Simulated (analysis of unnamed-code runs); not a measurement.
# Configuration-coordinate diagram: V_O in Na₂MoO₄

An O vacancy (V_O) in Na₂MoO₄ (Fd3̄m), in a supercell of 56 atoms, PBEsol. The upper curve is the defect before it captures an electron that waits at the conduction-band edge, the lower one after the capture. Points are runs on the straight line between the two relaxed structures, lines harmonic fits. The two panels have one scale, with a break between them.

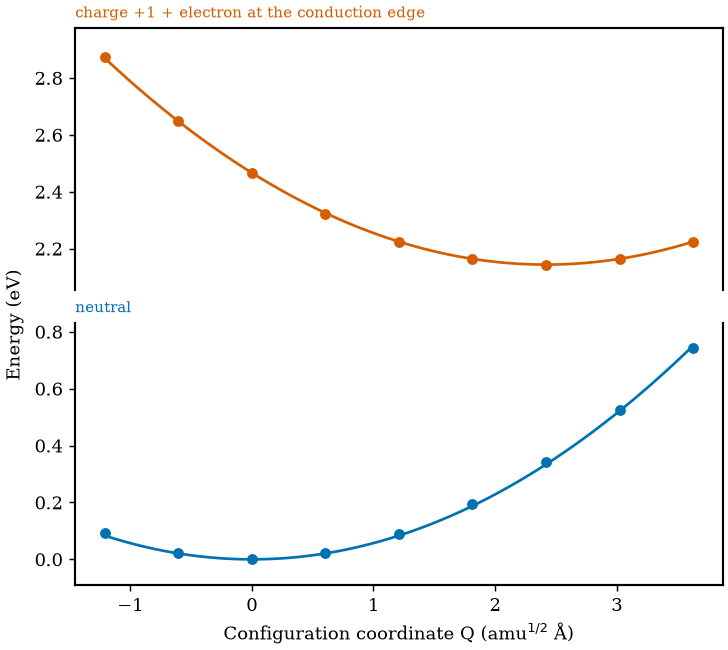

The two minima lie 2.42 amu¹ᐟ² Å apart, and the upper one is 2.14 eV higher. That 2.14 eV is the energy set free when the electron is captured; PBEsol makes gaps too small as a rule, so the true one is probably larger. The curves stay far apart near the minima, so no thermal barrier can be read off; the rate hangs on how far the vibrational states of the two overlap. The curvatures amount to vibrations of 22 meV below and 21 meV above; with the relaxation energies of 0.34 and 0.32 eV this gives Huang–Rhys factors of 15.6 and 14.9. The diagram follows a single effective mode.

Values given without a source come from calculations.

Measured cost of this study's runs, whether or not they are used above, all on 4 threads of Arm Neoverse V1, shared host:

| run | level | formula | atoms | charge | k-mesh | cutoff | runs | wall time |
| --- | --- | --- | --- | --- | --- | --- | --- | --- |
| relaxation of atoms | PBEsol | Na16Mo8O31 | 55 | 0 | 1×1×1 | 420 eV | 1 | 36 s |
| relaxation of atoms | PBEsol, spin-polarised | Na16Mo8O31 | 55 | +1 | 1×1×1 | 420 eV | 1 | 65 s |
| relaxation of atoms | PBEsol | Na16Mo8O31 | 55 | +2 | 1×1×1 | 420 eV | 1 | 2.4 min |
| write-host-input (post-processing) | PBEsol | Na2MoO4 | 14 | 0 | – | – | 2 | 0.63 to 0.78 s each |
| relaxation of atoms | PBEsol | Na2MoO4 | 56 | 0 | 1×1×1 | 420 eV | 1 | 16 s |
| SCF, from a saved state | PBEsol | Na16Mo8O31 | 55 | 0 | 1×1×1 | 420 eV | 12 | 3.2 to 12 s each |
| SCF and fields at the nuclei, from a saved state | PBEsol, spin-polarised | Na16Mo8O31 | 55 | +1 | 1×1×1 | 420 eV | 1 | 15 s |
| SCF, from a saved state | PBEsol | Na16Mo8O31 | 55 | +2 | 1×1×1 | 420 eV | 1 | 4.7 s |
| SCF | PBEsol | Na2MoO4 | 56 | 0 | 1×1×1 | 420 eV | 1 | 12 s |
| SCF and bands | PBEsol | Na2MoO4 | 14 | 0 | 5×5×5 | 420 eV | 1 | 10 s |
| place-levels (post-processing) | PBEsol | Na16Mo8O31 | 55 | 0 | – | – | 1 | 0.4 s |
| SCF, from a saved state | PBEsol, spin-polarised | Na16Mo8O31 | 55 | +1 | 1×1×1 | 420 eV | 9 | 7.1 to 18 s each |

Each time is that of one step. Some steps read the files of earlier runs, which need not all be listed here.
